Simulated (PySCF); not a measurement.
**C2H4 (ethylene) at B3LYP/def2-TZVP**

What is the vertical singlet–triplet gap of C2H4 (ethylene) at B3LYP/def2-TZVP? The job is set up through a Python script.

Program for the calculation: PySCF 2.14.0.

4 further runs of the same task are left out: 4 set aside as unsound or not needed.

**Experimental background.**

Ethylene is a planar molecule of D₂h symmetry, its two CH₂ groups joined by a σ and a π bond, and the spin–spin couplings map this framework. They were measured by ¹³C NMR on gaseous, doubly enriched ¹³C₂H₄ at room temperature and extrapolated to zero density. The one-bond couplings are ¹J(C,C) = 67.92 ± 0.02 Hz and ¹J(C,H) = 156.03 ± 0.02 Hz, and ²J(C,H) is −2.55 Hz [1]. Between protons the coupling is 2.53 Hz within a CH₂ group, 11.81 Hz cis and 19.18 Hz trans across the double bond, each ± 0.02 Hz [1]. The absolute shieldings of the isolated molecule, referenced to external liquid TMS, are 64.367 ± 0.003 ppm for ¹³C and 25.462 ± 0.002 ppm for ¹H [1].

The molecular symmetry divides the vibrations into infrared-active and infrared-inactive sets. Gas-phase fundamentals quoted from earlier work include the active modes ν₇ (CH₂ wag) at 949.3, ν₁₂ (CH₂ scissoring) at 1443.5, ν₁₁ (CH stretch) at 2988.7 and ν₉ (CH stretch) at 3105.5 cm⁻¹, and the inactive ν₈ at 943 and ν₃ (scissoring) at 1342 cm⁻¹ [4]. Anharmonicity is decisive for the CH stretches, whose harmonic wavenumbers lie higher by roughly 150 cm⁻¹.

Condensed surroundings move these bands unevenly. For ethylene held in a type I clathrate hydrate at 6 K, tentative assignments put ν₇ at 949.54, a component of ν₁₂ at 1434.79, ν₁₁ at 2974.33 and ν₉ at 3090.16 cm⁻¹ [4]. The wag is thus almost unmoved, while the CH stretches fall by 14–15 cm⁻¹. Bands tentatively given to ν₈ (937.25), ν₄ (1023.79), ν₆ (1222.66) and ν₃ (1338.13 cm⁻¹) also appear there [4], presumably because the water cage lowers the symmetry. Ethylene formed by adding hydrogen atoms to C₂H₂ ice at 10 K shows ν₇ at 956 and ν₁₂ at 1437 cm⁻¹ in reflection–absorption spectra [3]; the wag is here about 7 cm⁻¹ above its gas value.

Ethylene gas flowing in argon over activated carbon gave bands at 950, 1420, 2970 and 3129 cm⁻¹ [5]. The first agrees with ν₇. The others lie 19–24 cm⁻¹ from the nearest infrared-active gas-phase fundamentals listed here, possibly because they mark maxima of rotational envelopes, and are doubtful as band origins.

The π electrons give rise to the first strong absorption in the vacuum ultraviolet. At 1 mbar, ethylene gas shows a doublet with peaks at 172.8 and 174.1 nm [6], or 7.1–7.2 eV. The peaks stand on a continuum, and added argon shifts them to the red [6]. They fall where the π→3s Rydberg transition is known to begin, overlapping the broad π→π* band, so neither is a vertical π→π* energy.

Although it has no dipole moment, the neutral molecule binds a positron: resonant annihilation in low-pressure gas gives a binding energy of 20 ± 10 meV, the wide error bar reflecting additional uncertainties in the measurement [2].

Sources

[1] "Gas-Phase Studies of NMR Shielding and Indirect Spin–Spin Coupling in 13C-Enriched Ethane and Ethylene" (2024, doi:10.3390/molecules29184460)
[2] "Effect of chlorination on positron binding to hydrocarbons: experiment and theory" (2021, arXiv:2104.05338)
[3] "Formation of complex molecules in translucent clouds: Acetaldehyde, vinyl alcohol, ketene, and ethanol via nonenergetic processing of C2H2 ice" (2020, arXiv:2002.06971)
[4] "Infrared spectroscopy of clathrate hydrates for planetary science: the ethylene case" (2021, arXiv:2104.07107)
[5] "Ethylene Elimination Using Activated Carbons Obtained from Baru (Dipteryx alata vog.) Waste and Impregnated with Copper Oxide" (2024, doi:10.3390/molecules29122717)
[6] "Absorption spectroscopy of xenon and ethylene-noble gas mixtures at high pressure: Towards Bose-Einstein condensation of vacuum ultraviolet photons" (2016, arXiv:1608.00502)

The runs below aren't set against these values.

**1. The molecule**

The species is C2H4 (6 atoms), meant as a singlet with charge 0. As SMILES, `C=C`. The shape is that of a GFN2-xTB optimisation.

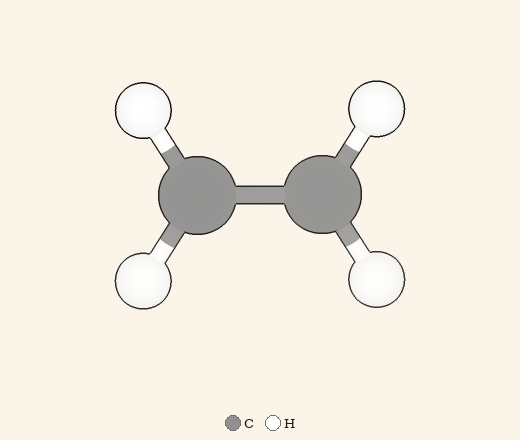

The structure, seen from a chosen angle (carbon grey, hydrogen white).

**2. The energy at B3LYP/def2-TZVP**

Input file calc.py:

```python
from pyscf import gto, dft

mol = gto.Mole()
mol.atom = [
    ('C', (-0.086880, -0.636790, -0.142220)),
    ('C', (0.086650, 0.636720, 0.142160)),
    ('H', (0.031180, -1.409010, 0.600400)),
    ('H', (-0.356240, -0.969850, -1.131230)),
    ('H', (-0.029250, 1.409080, -0.600620)),
    ('H', (0.354540, 0.969850, 1.131520)),
]
mol.charge = 0
mol.spin = 0
mol.verbose = 3
mol.max_memory = 1860
mol.basis = 'def2-tzvp'
mol.build()

calc0 = dft.RKS(mol, xc='b3lyp')
calc0.grids.level = 5
calc0.conv_tol = 1e-10
calc0.kernel()
if not calc0.converged:
    calc0 = calc0.newton().run(calc0.mo_coeff, calc0.mo_occ)

etot = calc0.e_tot
print(f'total energy: {etot:.8f} hartree')
```

Command:

```console
$ OMP_NUM_THREADS=1 python calc.py
```

Log:

```text
converged SCF energy = -78.6235790124486
total energy: -78.62357901 hartree
```

Run time: 7.8 s. Hardware: 1 thread of Arm Neoverse V2, shared host; peak memory 0.41 GiB.

**3. The triplet at the same level**

Input file job.py:

```python
from pyscf import gto, dft

mol = gto.Mole()
mol.atom = '''
C   -0.086880  -0.636790  -0.142220
C    0.086650   0.636720   0.142160
H    0.031180  -1.409010   0.600400
H   -0.356240  -0.969850  -1.131230
H   -0.029250   1.409080  -0.600620
H    0.354540   0.969850   1.131520
'''
mol.basis = 'def2-tzvp'
mol.verbose = 3
mol.max_memory = 1860
mol.spin = 2
mol.build()

mf = dft.UKS(mol, xc='b3lyp')
mf.grids.level = 5
mf.conv_tol = 1e-10
mf.kernel()
if not mf.converged:
    mf = mf.newton().run(mf.mo_coeff, mf.mo_occ)

e_tot = mf.e_tot
print('E(%s) = %.9f' % ('B3LYP', e_tot))
```

Command:

```console
$ OMP_NUM_THREADS=1 python job.py
```

Log:

```text
WARN: HOMO -0.0820918074458703 >= LUMO -0.331094773167905

WARN: HOMO -0.0706857447913904 >= LUMO -0.131964551594816

WARN: HOMO -0.118440846395909 >= LUMO -0.182784325977579

WARN: HOMO -0.116312007128649 >= LUMO -0.174246071270058

WARN: HOMO -0.11602593861943 >= LUMO -0.173521400060732

WARN: HOMO -0.116095465733096 >= LUMO -0.173288005455277

WARN: HOMO -0.1161065387905 >= LUMO -0.173305632538888

WARN: HOMO -0.116105561565245 >= LUMO -0.17330721580927

WARN: HOMO -0.116105876043722 >= LUMO -0.173307711154013

WARN: HOMO -0.116105932506692 >= LUMO -0.173307803554959

converged SCF energy = -78.4547038509489  <S^2> = 2.0062033  2S+1 = 3.0041327
E(B3LYP) = -78.454703851
```

Wall time 15 s (1 thread of Arm Neoverse V2, shared host); peak memory 0.42 GiB.

**4. Outcome**

At B3LYP/def2-TZVP:

```
                                        quantity         value
                           singlet: total energy  -78.62358 Eh
                          singlet: dipole moment        0.00 D
                            singlet: HOMO energy      -7.69 eV
                            singlet: LUMO energy      -0.09 eV
                          singlet: HOMO–LUMO gap       7.60 eV
                           triplet: total energy  -78.45470 Eh
                          triplet: dipole moment        0.00 D
     triplet: HOMO energy (highest over α and β)      -3.16 eV
                                   triplet: ⟨S²⟩         2.006
vertical energy of the triplet above the singlet      4.595 eV
```

**Reading.** At this shape the triplet lies 4.60 eV (443 kJ/mol) above the singlet.
